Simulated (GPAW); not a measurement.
# NbRu (C2/m): the Nb L₃ absorption edge, part 2 of 2

What does one-electron theory with a core hole give for the Nb L₃ edge of NbRu (C2/m)?

GPAW 26.7.0; X-ray absorption from dipole matrix elements to empty bands, plane-wave PAW LDA.

So far. Step 2 (Ground state of the crystal): The mesh shows no gap, so the system is treated as a metal and the core electron is put at the Fermi level (neutral cell). Step 3 (Spectrum without a core hole, Nb atom 2): Main maxima below 30 eV (height): 2.6 eV (3.30) and 11.4 eV (0.70). At an L edge the dipole rule selects empty d (and weakly s) states on the absorber, and the strong line at the onset measures the empty part of its d band.

## 5. Spectrum with XCH, Nb atom 2

The holes are 5.4 Å apart. In GPAW the data set carries the hole's charge, so charge=0 means a charged cell and charge=-1 a neutral one. The excited electron is kept in the cell, where it fills the lowest empty states and screens the hole. After the field has converged, empty bands are computed with the density fixed and the dipole matrix elements are summed.

The input, xas.py:

```python
import numpy as np
from ase import Atoms
from ase.parallel import parprint, paropen
from gpaw import GPAW, PW, FermiDirac, Mixer, MixerDif, setup_paths
from gpaw.test import gen
setup_paths.insert(0, '.')
gen('Nb', name='fch2p', xcname='LDA', corehole=(2, 1, 1), write_xml=True)
from gpaw.mpi import world
world.barrier()

atoms = Atoms('Ru4Nb4',
    cell=[[0.01448657, 3.27425, -4.23708702],
     [0.01448657, -3.27425, -4.23708702],
     [-4.6578665, 3.27425, 0]],
    scaled_positions=[[0, 0.5, 0.5],
     [0, 0.5, 0],
     [0.5, 0, 0.5],
     [0.5, 0, 0],
     [0, 0, 0],
     [0, 0, 0.5],
     [0.5, 0.5, 0],
     [0.5, 0.5, 0.5]],
    pbc=True)
atoms.calc = calc = GPAW(legacy_gpaw=True, mode=PW(430), xc='LDA', setups={4: 'fch2p'},
    kpts={'size': (6, 6, 6), 'gamma': True}, occupations=FermiDirac(0.1),
    charge=-1, mixer=Mixer(0.1, 5, 50), maxiter=150,
    convergence={'density': 0.0001}, txt='scf.txt')
energy = atoms.get_potential_energy() + calc.get_reference_energy()
ef = calc.get_fermi_level()
out = dict(energy=energy, fermi=ef, forces=atoms.get_forces().tolist())
parprint(f'all-electron energy {energy:.4f} eV, Fermi level {ef:.4f} eV')
ev = np.array([[calc.get_eigenvalues(k, s) for k in range(len(calc.get_ibz_k_points()))] for s in range(calc.get_number_of_spins())])
out['homo'], out['lumo'], out['counts'] = ev[ev < ef].max(), ev[ev > ef].min(), sorted(set((ev < ef).sum((0, 2)).tolist()))
out['filled'] = (ev[:, 0] < ef).sum(1).tolist()

from ase.units import Ha
from gpaw.xas import dipole_matrix_elements
nb = int(calc.get_number_of_electrons() / 2) + 120
top, nb = nb, nb + 8 + nb // 12
nscf = calc.fixed_density(kpts={'size': (6, 6, 6), 'gamma': True}, nbands=nb,
    convergence={'bands': top, 'eigenstates': 1e-5}, maxiter=60, txt='nscf.txt')
cell = atoms.cell.array
ops = [cell.T @ U.T @ np.linalg.inv(cell.T) for U in nscf.wfs.kd.symmetry.op_scc]
E = np.arange(-6, 34, 0.1)
fwhm = np.interp(E, [4, 25], [1.66, 3.5])
Y, X, zero, highest = 0, 0, 1e9, 1e9
for spin in range(nscf.get_number_of_spins()):
    wfs = nscf.wfs
    A = dipole_matrix_elements(wfs.setups[4])
    eps = np.zeros((wfs.kd.nibzkpts, nb))
    d = np.zeros((3, A.shape[1], wfs.kd.nibzkpts, nb), complex)
    for kpt in wfs.kpt_u:
        if kpt.s == spin and 4 in kpt.P_ani:
            eps[kpt.k] = kpt.eps_n * Ha
            d[:, :, kpt.k] = (kpt.weight * wfs.nspins / 2) ** 0.5 * np.inner(A, kpt.P_ani[4])
    world.sum(eps)
    world.sum(d)
    T = np.einsum('amkn,bmkn->abkn', d, d.conj()).real
    T = sum(np.einsum('ai,ijkn,bj->abkn', R, T, R) for R in ops) / len(ops)
    empty = eps > ef
    zero, highest = min(zero, eps[empty].min()), min(highest, eps[:, top - 1].min())
    lines = [(eps, T, empty)] if spin == 0 else lines + [(eps, T, empty)]
for eps, T, empty in lines:
    f = np.einsum('aakn->akn', T).reshape(3, -1)
    x = eps.ravel() - zero
    w = np.interp(x, E, fwhm) / 2.35482
    g = np.exp(-0.5 * ((E[:, None] - x) / w) ** 2) / (w * (2 * np.pi) ** 0.5)
    Y = Y + (f * empty.ravel()) @ g.T
    X = X + (f * ~empty.ravel()) @ g.T
out.update(E=E.round(2).tolist(), xas=Y.tolist(), xes=X.tolist(), zero=zero, valid=highest - zero, nk=len(eps), nb=nb)
for i in range(0, len(E), 10):
    parprint(f'{E[i]:7.2f}', *(f'{v:10.3e}' for v in Y[:, i]))
import json
with paropen('out.json', 'w') as f:
    json.dump(out, f)
```

Started as:

```
$ OMP_NUM_THREADS=1 mpirun -n 2 gpaw python xas.py
```

Numbers of over 12 decimals in the logs are rounded to 6 here.

The log of the run:

```text
Input parameters:
  charge: -1
  convergence: {density: 0.0001}
  kpts: {gamma: True,
         size: (6, 6, 6)}
  maxiter: 150
  mixer: {backend: pulay,
          beta: 0.1,
          method: separate,
          nmaxold: 5,
          weight: 50}
  mode: {ecut: 430.0,
         name: pw}
  occupations: {fixmagmom: False,
                name: fermi-dirac,
                width: 0.1}
  setups: {4: fch2p}

Initialize ...

[... PAW data sets ...]

Reference energy: -905277.112228  # eV

Spin-paired calculation

[... convergence settings ...]
Symmetries present (total): 4
  [... symmetry matrices ...]

216 k-points: 6 x 6 x 6 Monkhorst-Pack grid + [1/12,1/12,1/12]
68 k-points in the irreducible part of the Brillouin zone
       k-points in crystal coordinates                weights
   0:     0.00000000    0.00000000    0.00000000          1/216
   1:     0.00000000    0.00000000    0.16666667          2/216
   2:     0.00000000    0.00000000    0.33333333          2/216
   3:     0.00000000    0.00000000    0.50000000          1/216
   4:     0.16666667   -0.16666667   -0.33333333          2/216
   5:     0.16666667   -0.16666667    0.16666667          2/216
   6:     0.16666667   -0.16666667    0.33333333          4/216
   7:     0.16666667   -0.16666667    0.50000000          4/216
   8:     0.16666667    0.00000000   -0.33333333          4/216
   9:     0.16666667    0.00000000   -0.16666667          4/216
          ...
  67:     0.50000000    0.50000000    0.50000000          1/216

Wave functions: Plane wave expansion
  Cutoff energy: 430.000 eV
  Number of coefficients (min, max): 2581, 2639
  Pulay-stress correction: 0.000000 eV/Ang^3 (de/decut=0.000000)
  Using FFTW library
  Wavefunction extrapolation:
    Improved wavefunction reuse through dual PAW basis

Occupation numbers: Fermi-Dirac:
  width: 0.1000  # eV

Eigensolver
   Davidson(niter=2)

Densities:
  Coarse grid: 28*28*28 grid
  Fine grid: 56*56*56 grid
  Total Charge: 0.000000

Density mixing:
  Method: separate
  Backend: pulay
  Linear mixing parameter: 0.1
  old densities: 5
  Width of damping distribution: 1.1
  Damping of long wavelength oscillations: 50

[... Hamiltonian set-up ...]
Number of atoms: 8
Number of atomic orbitals: 104
Number of bands in calculation: 75
Number of valence electrons: 117
Bands to converge: occupied

... initialized

Initializing position-dependent things.

Density initialized from atomic densities
Creating initial wave functions:
  75 bands from LCAO basis set

         Nb
              Nb
          Ru
               Ru
        Ru
             Ru
         Nb
              Nb

Atomic positions and initial magnetic moments

Positions:
   0 Ru    -2.321690    0.000000   -2.118544    ( 0.0000,  0.0000,  0.0000)
   1 Ru     0.007243   -1.637125   -2.118544    ( 0.0000,  0.0000,  0.0000)
   2 Ru    -2.321690    3.274250   -2.118544    ( 0.0000,  0.0000,  0.0000)
   3 Ru     0.007243    1.637125   -2.118544    ( 0.0000,  0.0000,  0.0000)
   4 Nb     0.000000    0.000000    0.000000    ( 0.0000,  0.0000,  0.0000)
   5 Nb    -2.328933    1.637125    0.000000    ( 0.0000,  0.0000,  0.0000)
   6 Nb     0.014487    0.000000   -4.237087    ( 0.0000,  0.0000,  0.0000)
   7 Nb    -2.314447    1.637125   -4.237087    ( 0.0000,  0.0000,  0.0000)

Unit cell:
           periodic     x           y           z      points  spacing
  1. axis:    yes    0.014487    3.274250   -4.237087    28     0.1619
  2. axis:    yes    0.014487   -3.274250   -4.237087    28     0.1616
  3. axis:    yes   -4.657866    3.274250    0.000000    28     0.1664

  Lengths:   5.354795   5.354795   5.693543
  Angles:  110.723175  69.547745  75.390482

Effective grid spacing dv^(1/3) = 0.1806

iter:   1  -109.539423
iter:   2  -102.884121   -0.79  -1.10
iter:   3   -99.973340   -1.29  -1.23
iter:   4   -97.813208   -0.97  -1.37
iter:   5   -97.799198   -2.08  -1.75
iter:   6   -97.934423   -2.48  -1.83
iter:   7   -97.742365   -1.92  -1.85
iter:   8   -97.740654   -3.23  -2.75
iter:   9   -97.739037c  -4.39  -2.80
iter:  10   -97.738536c  -3.48  -2.87
iter:  11   -97.736738c  -4.46  -3.07
iter:  12   -97.736689c  -4.73  -3.32
iter:  13   -97.736625c  -4.75  -3.30
iter:  14   -97.736533c  -5.97  -3.79
iter:  15   -97.736488c  -6.21  -4.03c
iter:  16   -97.736502c  -7.25  -4.19c
iter:  17   -97.736494c  -7.23  -4.21c
iter:  18   -97.736483c  -6.88  -4.41c
iter:  19   -97.736487c  -8.13c -4.69c

Converged after 19 iterations.

Dipole moment: (0.000000, 0.000000, 0.000000) |e|*Ang

Energy contributions relative to reference atoms: (reference = -905277.112228)

Kinetic:        -44.284794
Potential:       +6.718913
External:        +0.000000
XC:             -58.772056
Entropy (-ST):   -0.338369
Local:           -1.229365
SIC:             +0.000000
--------------------------
Free energy:    -97.905671
Extrapolated:   -97.736487

Showing only first 2 kpts
 Kpt  Band  Eigenvalues  Occupancy
  0    56     12.73145    0.00010
  0    57     12.85960    0.00003
  0    58     12.92814    0.00001
  0    59     12.93246    0.00001

  1    56     12.19492    0.02014
  1    57     12.19876    0.01939
  1    58     12.24974    0.01169
[...]
Fermi level: 11.73612

No gap
No difference between direct/indirect transitions

Forces in eV/Ang:
  0 Ru    0.00000    0.00000    0.00000
  1 Ru   -0.00000    0.00000   -0.00000
  2 Ru    0.00000    0.00000    0.00000
  3 Ru    0.00000   -0.00000   -0.00000
  4 Nb    0.00000    0.00000    0.00000
  5 Nb    0.00000    0.00000    0.00000
  6 Nb    0.00000    0.00000    0.00000
  7 Nb    0.00000    0.00000    0.00000
Scalar-relativistic atomic LDA calculation for Nb (Niobium, Z=41)
Core hole in 2p state (2p occupation: 5.0)
750 radial gridpoints.
|------------------------------------------------|
|------------------------------------------------|
[... the atom generator's iteration count ...]

Energy contributions:
-------------------------
Kinetic:    +3834.748625
XC:          -110.463744
Potential:  -7450.550869
-------------------------
Total:      -3726.265988

state      eigenvalue         ekin         rmax
-----------------------------------------------
1s^2.0 :  -695.509026   875.489633        0.024
2s^2.0 :   -99.981726   179.335408        0.133
2p^5.0 :   -90.163761   173.145054        0.106
3s^2.0 :   -17.404259    47.824774        0.391
3p^6.0 :   -14.083798    44.572625        0.382
3d^10.0:    -8.600976    40.072350        0.322
4s^2.0 :    -2.669033    10.970190        0.999
4p^6.0 :    -1.758002     8.941794        1.076
4d^4.0 :    -0.486098     4.604147        1.348
5s^1.0 :    -0.406661     1.556746        2.750
5p^0.0 :    -0.251872     1.010601        3.376
-----------------------------------------------
(units: Bohr and Hartree)

Generating PAW setup
Kinetic energy of the core from tauc = 3809.567200001265
Cutoffs:
rc(s)=2.500
rc(p)=2.500
rc(d)=2.350
rc(vbar)=2.410
rc(comp)=2.400
rc(nct)=2.500

Kinetic energy of the core states: 3739.184151
Charge: 1.0
Core electrons: 27.0
Valence electrons: 13.0
Pseudo-core charge: 0.000259
Shape function alpha=1.736
Pseudo-electron charge 6.179870
state    eigenvalue         norm
--------------------------------
4s(2) :    -2.669033     0.376689
5s(1) :    -0.406661     0.988049
4p(6) :    -1.758002     0.308854
5p(0) :    -0.251872     0.970220
4d(4) :    -0.486098     0.646265
*d    :     0.513902
--------------------------------

Diagonalizing with gridspacing h=0.050

state   all-electron     PAW
-------------------------------
4s:      -2.669033    -2.669484
4p:      -1.758002    -1.758878
4d:      -0.486098    -0.486625
*f:                   -0.027948
-------------------------------
<dir> UserWarning: Initial realspace grid (27,27,28) inconsistent with symmetries.
  warnings.warn(
<dir> UserWarning: Using symmetrized grid: (28,28,28).

  warnings.warn('Using symmetrized grid: ({},{},{}).\n'.format(*N_c))
<dir> UserWarning: Initial realspace grid (27,27,28) inconsistent with symmetries.
  warnings.warn(
<dir> UserWarning: Using symmetrized grid: (28,28,28).

  warnings.warn('Using symmetrized grid: ({},{},{}).\n'.format(*N_c))
all-electron energy -905374.8487 eV, Fermi level 11.7361 eV
[...]
31.00  8.774e-06  9.692e-06  9.038e-06
  32.00  9.060e-06  9.907e-06  8.995e-06
  33.00  8.926e-06  9.595e-06  8.853e-06
```

Elapsed: 21 min, on 2 MPI ranks of Arm Neoverse N1, shared host; peak memory 0.87 GiB; 41 min of CPU time.

The Nb L₃ spectrum, Nb atom 2, excited-electron core hole (neutral cell) (energy from the lowest empty level; intensity scaled to a mean of 1 over the first 20 eV; polarised curves are means over the symmetry-equivalent atoms):

```csv
E (eV),isotropic,ε ∥ x,ε ∥ y,ε ∥ z
-2.0,0.01,0.01,0.00,0.01
-0.5,0.64,0.62,0.56,0.74
1.0,3.20,2.99,3.03,3.59
2.5,2.93,2.81,2.97,2.99
4.0,1.13,1.22,1.27,0.90
5.5,0.63,0.75,0.60,0.53
7.0,0.45,0.47,0.41,0.46
8.5,0.35,0.30,0.36,0.40
10.0,0.59,0.48,0.63,0.66
11.5,0.68,0.68,0.67,0.68
13.0,0.67,0.71,0.65,0.63
14.5,0.67,0.73,0.65,0.63
16.0,0.62,0.65,0.61,0.59
17.5,0.58,0.55,0.62,0.56
19.0,0.60,0.57,0.61,0.62
20.5,0.51,0.50,0.48,0.54
22.0,0.43,0.44,0.43,0.44
23.5,0.48,0.50,0.47,0.47
25.0,0.52,0.54,0.50,0.52
26.5,0.52,0.53,0.51,0.52
28.0,0.53,0.51,0.53,0.53
29.5,0.53,0.51,0.55,0.54
31.0,0.54,0.52,0.57,0.53
```

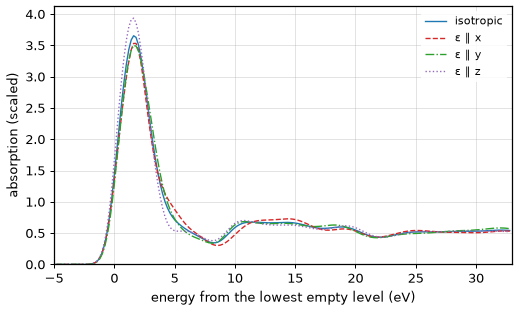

The Nb L₃ edge, Nb atom 2, excited-electron core hole (neutral cell): main maxima at 1.6 and 11.4 eV.

Main maxima below 30 eV (height): 1.6 eV (3.65) and 11.4 eV (0.68). 

## 6. Spectrum with XCH, Nb atom 2

Another set-up is tried: limit of SCF steps to 4.

Edit xas.py of step 5 so:

```diff
@@ -25,3 +25,3 @@
     kpts={'size': (6, 6, 6), 'gamma': True}, occupations=FermiDirac(0.1),
-    charge=-1, mixer=Mixer(0.1, 5, 50), maxiter=150,
+    charge=-1, mixer=Mixer(0.1, 5, 50), maxiter=4,
     convergence={'density': 0.0001}, txt='scf.txt')
@@ -39,3 +39,3 @@
 top, nb = nb, nb + 8 + nb // 12
-nscf = calc.fixed_density(kpts={'size': (6, 6, 6), 'gamma': True}, nbands=nb,
+nscf = calc.fixed_density(kpts={'size': (4, 4, 4), 'gamma': True}, nbands=nb,
     convergence={'bands': top, 'eigenstates': 1e-5}, maxiter=60, txt='nscf.txt')
```

The log of the run:

```text
Input parameters:
  charge: -1
  convergence: {density: 0.0001}
  kpts: {gamma: True,
         size: (6, 6, 6)}
  maxiter: 4
  mixer: {backend: pulay,
          beta: 0.1,
          method: separate,
          nmaxold: 5,
          weight: 50}
  mode: {ecut: 430.0,
         name: pw}
  occupations: {fixmagmom: False,
                name: fermi-dirac,
                width: 0.1}
  setups: {4: fch2p}

Initialize ...

[... PAW data sets ...]

Reference energy: -905277.112228  # eV

Spin-paired calculation

[... convergence settings ...]
Symmetries present (total): 4
[...]
Effective grid spacing dv^(1/3) = 0.1806

iter:   1  -109.539423
iter:   2  -102.884121   -0.79  -1.10
iter:   3   -99.973340   -1.29  -1.23
iter:   4   -97.813208   -0.97  -1.37

Did not converge!

Here are some tips:

1) Make sure the geometry and spin-state is physically sound.
2) Use less aggressive density mixing.
3) Solve the eigenvalue problem more accurately at each scf-step.
4) Use a smoother distribution function for the occupation numbers.
5) Try adding more empty states.
6) Use enough k-points.
7) Don't let your structure optimization algorithm take too large steps.
8) Solve the Poisson equation more accurately.
9) Better initial guess for the wave functions.

See details here:
```

Wall time 2.5 min (2 MPI ranks); peak memory 0.41 GiB.

The step limit was set too low: the run stopped before it met its threshold, however near it may have come, and gives no result to build on.

## 7. With and without the hole

Both curves are counted from their own zero, so only the shift of weight within the empty states shows.

```csv
E (eV),no hole,XCH
-2.0,0.00,0.01
-1.0,0.10,0.19
0.0,0.72,1.43
1.0,1.69,3.20
2.0,2.89,3.51
3.0,3.16,2.21
4.0,1.89,1.13
5.0,0.98,0.72
6.0,0.72,0.56
7.0,0.58,0.45
8.0,0.42,0.35
9.0,0.39,0.41
10.0,0.57,0.59
11.0,0.69,0.67
12.0,0.69,0.67
13.0,0.69,0.67
14.0,0.69,0.67
15.0,0.68,0.66
16.0,0.64,0.62
17.0,0.59,0.58
18.0,0.60,0.59
19.0,0.63,0.60
20.0,0.60,0.55
21.0,0.51,0.47
22.0,0.45,0.43
23.0,0.45,0.46
24.0,0.49,0.50
25.0,0.52,0.52
26.0,0.53,0.52
27.0,0.53,0.52
28.0,0.53,0.53
29.0,0.53,0.53
30.0,0.53,0.53
31.0,0.54,0.54
32.0,0.56,0.55
```

With each curve scaled to its own mean, the area from −2 to 6 eV with the hole is 12.7 against 11.8, and the centre of weight from −1 to 20 eV moves by -0.6 eV (first and strongest maxima below 20 eV: 2.6 eV (3.30) and 11.4 eV (0.70) without the hole, 1.6 eV (3.65) and 11.4 eV (0.68) with it); the shape changes all the same, by 37 % r.m.s.

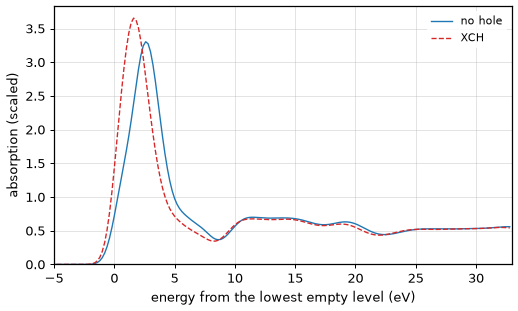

The Nb L₃ edge with and without the core hole, each from its own zero; the highest intensity below 24 eV lies at 1.6 eV with the hole.

## 8. What came out

| Quantity | Value |
| --- | --- |
| absorber and edge | Nb L₃, atom 2 of the ground-state input (counted from 1) |
| surroundings | 4 Ru at 2.68 Å, 4 Nb at 2.85 Å, 4 Ru at 3.14 to 3.15 Å and 2 Nb at 3.27 Å (14-fold, site symmetry 2/m) |
| highest intensity below 24 eV | 1.6 eV above the zero, height 3.65 |

In words: The Nb L₃ edge of atom 2, with 4 Ru at 2.68 Å, 4 Nb at 2.85 Å, 4 Ru at 3.14 to 3.15 Å and 2 Nb at 3.27 Å (14-fold, site symmetry 2/m), has its highest intensity of the first 24 eV at 1.6 eV above the zero, 3.7 times the mean level of the first 20 eV (Gaussian full width 1.66 eV up to 4 eV, rising linearly to 3.5 eV at 25 eV). With each curve scaled to its own mean, the area from −2 to 6 eV with the hole is 12.7 against 11.8, and the centre of weight from −1 to 20 eV moves by -0.6 eV (first and strongest maxima below 20 eV: 2.6 eV (3.30) and 11.4 eV (0.70) without the hole, 1.6 eV (3.65) and 11.4 eV (0.68) with it); the shape changes all the same, by 37 % r.m.s. At the Nb L₃ edge of atom 2 polarisation matters most near 0.8 eV, where the curves differ by 0.6 on this scale. Only the L₃ part is meant: spin–orbit coupling of the core level isn't computed and the L₂ copy isn't added. The script folds with a Gaussian, whereas the core hole's own line is a Lorentzian, so the onset is too steep and the first peak too high. The holes are only 5.4 Å apart, so the shape is probably not converged with cell size; no larger cell was run here. The structure is a computed Materials Project entry and may be a hypothetical form.

[Banner, clock and machine lines of the logs are left out without a mark of their own.]

[Logs are printed without paths, hosts, clocks, repeated set-up lines and the standing remarks that a program may print on its own settings, such as how far it seeks lower states.]

[Hosts, paths, dates, database ids (printed as entryN), source tags and the programs' standing remarks are cut or masked in the printed files.]

[Lists of maxima count a maximum above −3 eV only where it reaches 4 % of the highest in the window and stands out from its surroundings by 2 % of it (1.5 % where it reaches 55 %); shoulders and weaker maxima are passed over, and of the rest the first, up to two pre-edge ones and the few strongest are named.]
